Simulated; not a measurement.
**Geometry relaxation, with input and output: CH₆GaNO**

The run: geometry relaxation of CH₆GaNO. Method and program: RKS PBE0-D4/def2-SVP.

The input holds or restrains some coordinates. Forces given for the steps count only the free coordinates. Figures and captions count atoms from 1; the log counts them from 0 in places.

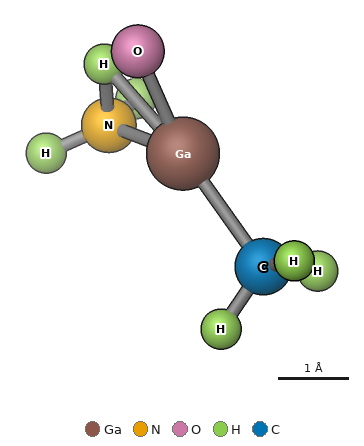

The structure as given in the input (ball-and-stick view, seen at a tilt). Sticks mark near contacts.

Key numbers:

| quantity | value |
| --- | --- |
| outcome | converged under the restraints of the input |
| total energy | −57027.3594 eV |
| mean-field energy | −57027.2194 eV |
| dispersion energy | −0.1400 eV |
| SCF solution under orbital rotations | stable |
| largest force (length of the vector) at the end, held atoms and coordinates included | 0.997 eV/Å |
| dipole moment | 4.61 D |
| hardware | 4 threads of Arm Neoverse V1, 23 GiB of memory available, shared host |
| wall time | 8.5 s (CPU time 30 s) |
| peak memory | 0.24 GiB |

Input:
```yaml
crystal:
  periodic: [false, false, false]
  atoms:
    - {symbol: Ga, position_ang: [-0.259700, -0.444100, -0.299300]}
    - {symbol: N, position_ang: [-0.260300, 1.543500, -0.847700]}
    - {symbol: O, position_ang: [-1.163500, -0.619500, -1.720100]}
    - {symbol: H, position_ang: [-0.891000, 0.699000, -1.641000]}
    - {symbol: C, position_ang: [0.615900, -1.254800, 1.346300]}
    - {symbol: H, position_ang: [-0.871400, 2.256100, -0.459700]}
    - {symbol: H, position_ang: [0.508100, 2.023000, -1.307500]}
    - {symbol: H, position_ang: [0.424200, -2.329000, 1.365700]}
    - {symbol: H, position_ang: [0.207500, -0.796000, 2.245700]}
    - {symbol: H, position_ang: [1.690300, -1.078000, 1.317600]}
basis:
  gaussian: {orbitals: def2-SVP}
hamiltonian: {xc: pbe0, dispersion: d4}
relax: {f_tol: 0.04, max_steps: 150, escape_saddle: false, constraints: [{distance: [1, 3]}, {distance: [0, 1]}, {distance: [2, 3]}]}
```

Launched with:
```bash
dft run in.yaml --threads 4 --pin off --events-out ev --progress --plain --max-ram 9574MiB
```

What the program printed:
```
Functional definition: PBE0
  name "PBE0"
  cite "Adamo & Barone, J. Chem. Phys. 110, 6158 (1999) doi:10.1063/1.478522"
  cite "Perdew, Burke & Ernzerhof, Phys. Rev. Lett. 77, 3865 (1996) doi:10.1103/PhysRevLett.77.3865"
  parent pbe
  parameter a = 0.25
  parameter kappa = 0.804
  parameter beta = 0.06672455060314922
  exchange = (1 - a)*pbe_x(kappa = kappa, mu = beta*pi^2/3) + a*exact_x
  correlation = pbe_c(beta = beta)
1125 factors; integrals over basis functions are off by at most 3.6e-4 eV
mean field evaluation 1: about -57013.7889 eV, gradient 8.1e1 eV
mean field evaluation 2: about -56961.3016 eV, gradient 1.6e2 eV
mean field evaluation 4: about -57026.9462 eV, gradient 7.7e0 eV
mean field evaluation 8: about -57027.0838 eV, gradient 3.6e-1 eV
mean field evaluation 16: about -57027.0841 eV, gradient 2.0e-5 eV
mean field -57027.08410584 eV, -2095.7066865437 hartree, gradient 2.0e-5 eV, S^2 0.000000; 0 other end points of the search recorded, 0 dependent functions left out
the calculation of the forces begins
reference -57027.08413629 eV, -2095.7066876628 hartree; 29, 29 occupied and 75, 75 virtual orbitals, 1125 factors
relax step   1: F+E_penalty+E_count = -57027.22233521 eV  Δ(F+E_penalty+E_count) = +0.000e0 eV  max|allowed force component| = 2.205e0 eV/Å  Δτ_max = 0.0000 Å  (27 SCF iters, accepted)
  distance N 1 - H 3 held at 1.319200 Å   reaction = +8.0307e-1 eV/Å
  distance Ga 0 - N 1 held at 2.061867 Å   reaction = -3.0745e-1 eV/Å
  distance O 2 - H 3 held at 1.348687 Å   reaction = +8.2455e-1 eV/Å
these checks for a lower state are left out or cut short: starts, cluster_reference, orbital_swaps, neighbouring_geometries, increment
1125 factors; integrals over basis functions are off by at most 3.7e-4 eV
mean field -57027.20529792 eV, -2095.7111402704 hartree, gradient 1.4e-5 eV, S^2 0.000000; 0 other end points of the search recorded, 0 dependent functions left out
the calculation of the forces begins
reference -57027.20532838 eV, -2095.7111413897 hartree; 29, 29 occupied and 75, 75 virtual orbitals, 1125 factors
relax step   2: F+E_penalty+E_count = -57027.34485448 eV  Δ(F+E_penalty+E_count) = -1.225e-1 eV  max|allowed force component| = 6.695e-1 eV/Å  Δτ_max = 0.0905 Å  (30 SCF iters, accepted)
  distance N 1 - H 3 held at 1.319200 Å   reaction = +4.9908e-1 eV/Å
  distance Ga 0 - N 1 held at 2.061867 Å   reaction = +7.1322e-2 eV/Å
  distance O 2 - H 3 held at 1.348687 Å   reaction = +8.7370e-1 eV/Å
these checks for a lower state are left out or cut short: starts, cluster_reference, orbital_swaps, neighbouring_geometries, increment
1125 factors; integrals over basis functions are off by at most 3.8e-4 eV
mean field -57027.21877201 eV, -2095.7116354340 hartree, gradient 1.1e-5 eV, S^2 0.000000; 0 other end points of the search recorded, 0 dependent functions left out
the calculation of the forces begins
reference -57027.21880242 eV, -2095.7116365518 hartree; 29, 29 occupied and 75, 75 virtual orbitals, 1125 factors
relax step   3: F+E_penalty+E_count = -57027.35880398 eV  Δ(F+E_penalty+E_count) = -1.395e-2 eV  max|allowed force component| = 7.243e-2 eV/Å  Δτ_max = 0.0382 Å  (30 SCF iters, accepted)
  distance N 1 - H 3 held at 1.319200 Å   reaction = +3.9450e-1 eV/Å
  distance Ga 0 - N 1 held at 2.061867 Å   reaction = +3.3186e-1 eV/Å
  distance O 2 - H 3 held at 1.348687 Å   reaction = +9.6914e-1 eV/Å
these checks for a lower state are left out or cut short: starts, cluster_reference, orbital_swaps, neighbouring_geometries, increment
1125 factors; integrals over basis functions are off by at most 3.8e-4 eV
mean field evaluation 32: about -57027.2070 eV, gradient 4.3e-1 eV
mean field -57027.21941165 eV, -2095.7116589404 hartree, gradient 2.2e-5 eV, S^2 0.000000; 0 other end points of the search recorded, 0 dependent functions left out
the calculation of the forces begins
reference -57027.21944206 eV, -2095.7116600581 hartree; 29, 29 occupied and 75, 75 virtual orbitals, 1125 factors
relax step   4: F+E_penalty+E_count = -57027.35938455 eV  Δ(F+E_penalty+E_count) = -5.806e-4 eV  max|allowed force component| = 2.050e-2 eV/Å  Δτ_max = 0.0073 Å  (25 SCF iters, accepted)
  distance N 1 - H 3 held at 1.319200 Å   reaction = +4.3077e-1 eV/Å
  distance Ga 0 - N 1 held at 2.061867 Å   reaction = +3.6959e-1 eV/Å
  distance O 2 - H 3 held at 1.348687 Å   reaction = +9.9192e-1 eV/Å
```

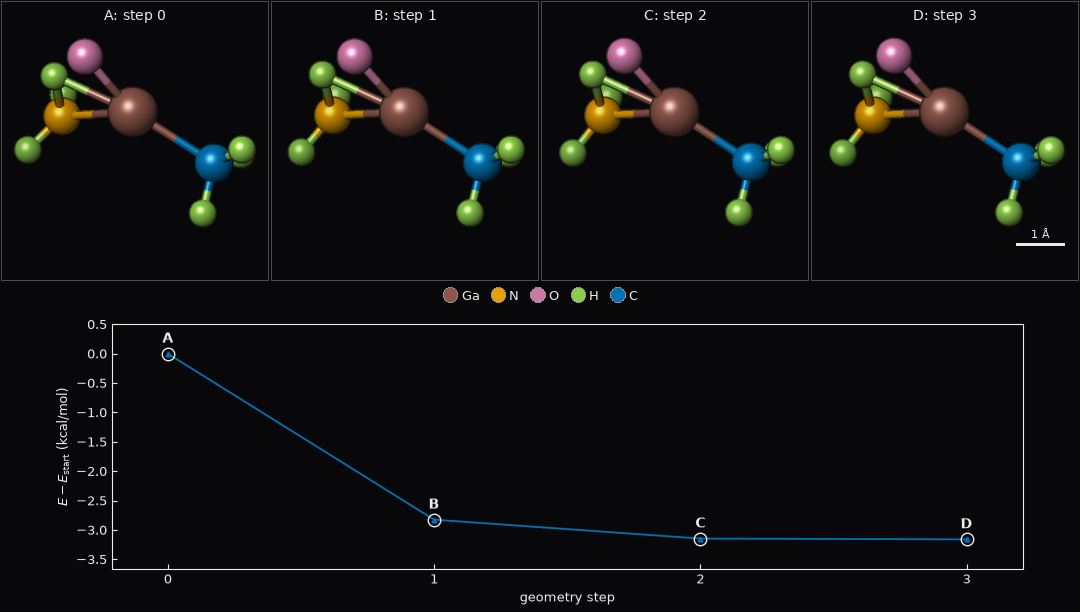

Frames of the restrained relaxation (ball-and-stick view, seen at a tilt) above the curves, on which the letters mark them (the first geometry is step 0 here and step 1 in the log).

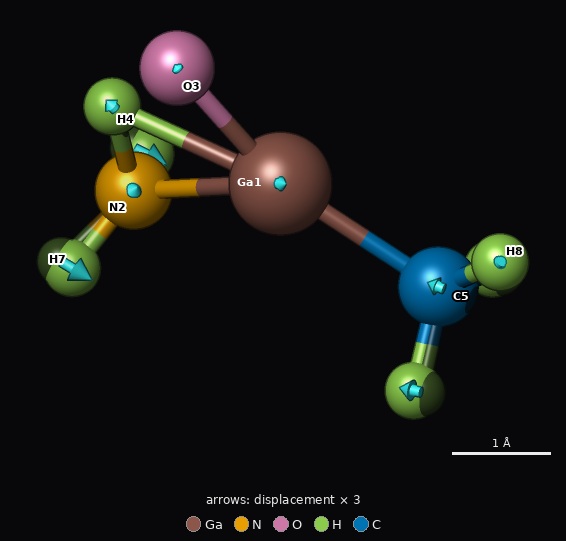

Start (faint) and end (solid) with the displacements as teal arrows, magnified 3 times (ball-and-stick view, seen at a tilt). The two geometries are laid on each other by the best rigid fit. The energy falls by 3.16 kcal/mol in 3 geometry steps. Largest force component: 2.2 eV/Å at the start, 0.021 eV/Å at the end. The largest moves after the best rigid fit, 0.13 Å, are those of H6 and H7. Largest moves by element: H 0.13 Å, C 0.07 Å, N 0.05 Å, Ga 0.04 Å, O 0.03 Å. Among the contacts that change: Ga1–C5 2.033 → 1.939 Å, Ga1–H4 1.872 → 1.953 Å, Ga1–O3 1.693 → 1.731 Å, C5–H10 1.089 → 1.100 Å. Among the angles that change: H4–N2–H6 113.0° → 117.1°, Ga1–N2–H4 62.8° → 66.4°, Ga1–N2–H6 125.1° → 121.6°. (Atoms are counted from 1 in the order of the input.)

```
1125 factors; integrals over basis functions are off by at most 3.8e-4 eV
mean field -57027.21941165 eV, -2095.7116589404 hartree, gradient 2.2e-5 eV, S^2 0.000000; 1 other end points of the search recorded, 0 dependent functions left out
the calculation of the forces begins
reference -57027.21944206 eV, -2095.7116600581 hartree; 29, 29 occupied and 75, 75 virtual orbitals, 1125 factors
Total energy: -57027.35941496 eV, -2095.7168039672 hartree
Atom 0 at    -0.257303    -0.484871    -0.283095 Å, force    -0.013742     0.362811    -0.123211 eV/Å
Atom 1 at    -0.273057     1.495717    -0.856087 Å, force    -0.201654    -0.599092    -0.162070 eV/Å
Atom 2 at    -1.178655    -0.622185    -1.742410 Å, force     0.193131     0.977191     0.044774 eV/Å
Atom 3 at    -0.919403     0.700169    -1.686526 Å, force     0.030928    -0.710250     0.245995 eV/Å
Atom 4 at     0.595664    -1.208255     1.301116 Å, force    -0.001803    -0.003769    -0.001969 eV/Å
Atom 5 at    -0.825276     2.191982    -0.355846 Å, force    -0.002703    -0.017647    -0.005592 eV/Å
Atom 6 at     0.564898     1.955688    -1.211371 Å, force    -0.008015    -0.016885    -0.002387 eV/Å
Atom 7 at     0.434235    -2.292938     1.368282 Å, force     0.001994     0.001495     0.002518 eV/Å
Atom 8 at     0.182557    -0.727204     2.199578 Å, force    -0.001070     0.003236     0.002137 eV/Å
Atom 9 at     1.676440    -1.007901     1.266359 Å, force     0.002934     0.002910    -0.000196 eV/Å
Dipole moment:     0.502953     0.422216     0.700183 e Å
```

Trajectory as extended XYZ (Å, eV, eV/Å), 4 frames, from step=1 to step=4:
```
10
Properties=species:S:1:pos:R:3:forces:R:3 step=1 energy=-57027.22233
Ga   -0.2597   -0.4441   -0.2993    1.3469  -0.3591   2.2873
N    -0.2603    1.5435   -0.8477   -0.4856  -0.8845  -0.5468
O    -1.1635   -0.6195   -1.7201   -0.3789   0.9474  -0.8779
H    -0.8910    0.6990   -1.6410   -0.1281  -0.2126  -0.1480
C     0.6159   -1.2548    1.3463   -0.6219   0.5392  -1.1571
H    -0.8714    2.2561   -0.4597   -0.0845   0.0059   0.2290
H     0.5081    2.0230   -1.3075    0.2374  -0.0485   0.0309
H     0.4242   -2.3290    1.3657   -0.0646  -0.2382  -0.0308
H     0.2075   -0.7960    2.2457   -0.1607   0.1726   0.2645
H     1.6903   -1.0780    1.3176    0.3400   0.0777  -0.0510
10
Properties=species:S:1:pos:R:3:forces:R:3 step=2 energy=-57027.34485
Ga   -0.2534   -0.4754   -0.2802    0.4437   0.2569   0.6496
N    -0.2718    1.5044   -0.8560   -0.2515  -0.3825  -0.2998
O    -1.1657   -0.6183   -1.7239   -0.1456   0.8384  -0.4668
H    -0.9172    0.7068   -1.6852    0.1012  -0.6534   0.3436
C     0.6058   -1.2239    1.3218   -0.2603   0.2045  -0.4782
H    -0.8425    2.2113   -0.3866    0.0849  -0.1186  -0.0084
H     0.5492    1.9757   -1.2425   -0.0703  -0.0917   0.0870
H     0.4231   -2.3048    1.3564    0.0275  -0.0573   0.0607
H     0.1880   -0.7459    2.2163   -0.0087   0.0103   0.0834
H     1.6847   -1.0296    1.2800    0.0791  -0.0063   0.0289
10
Properties=species:S:1:pos:R:3:forces:R:3 step=3 energy=-57027.35880
Ga   -0.2554   -0.4839   -0.2806    0.0169   0.3685  -0.0743
N    -0.2732    1.4959   -0.8561   -0.1796  -0.5116  -0.1500
O    -1.1755   -0.6258   -1.7369    0.1470   0.9787  -0.0309
H    -0.9184    0.6971   -1.6843    0.0283  -0.6988   0.2391
C     0.5960   -1.2084    1.3016   -0.0149  -0.0116  -0.0206
H    -0.8261    2.1945   -0.3565    0.0283  -0.0724  -0.0386
H     0.5650    1.9585   -1.2123   -0.0626  -0.0568   0.0174
H     0.4303   -2.2930    1.3634    0.0151   0.0132   0.0199
H     0.1809   -0.7262    2.1982    0.0111  -0.0048   0.0189
H     1.6764   -1.0084    1.2636    0.0104  -0.0043   0.0193
10
Properties=species:S:1:pos:R:3:forces:R:3 step=4 energy=-57027.35939
Ga   -0.2573   -0.4849   -0.2831   -0.0137   0.3628  -0.1232
N    -0.2731    1.4957   -0.8561   -0.2017  -0.5991  -0.1621
O    -1.1787   -0.6222   -1.7424    0.1931   0.9772   0.0448
H    -0.9194    0.7002   -1.6865    0.0309  -0.7103   0.2460
C     0.5957   -1.2083    1.3011   -0.0018  -0.0038  -0.0020
H    -0.8253    2.1920   -0.3558   -0.0027  -0.0176  -0.0056
H     0.5649    1.9557   -1.2114   -0.0080  -0.0169  -0.0024
H     0.4342   -2.2929    1.3683    0.0020   0.0015   0.0025
H     0.1826   -0.7272    2.1996   -0.0011   0.0032   0.0021
H     1.6764   -1.0079    1.2664    0.0029   0.0029  -0.0002
```

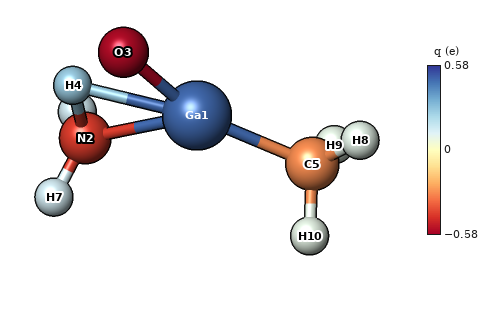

Mulliken charges, as the colour of each atom (ball-and-stick view, seen at a tilt; atoms are numbered from 1 in the order of the input). By element: Ga +0.48, N −0.44, O −0.55, H +0.08 to +0.27 and C −0.29 e.
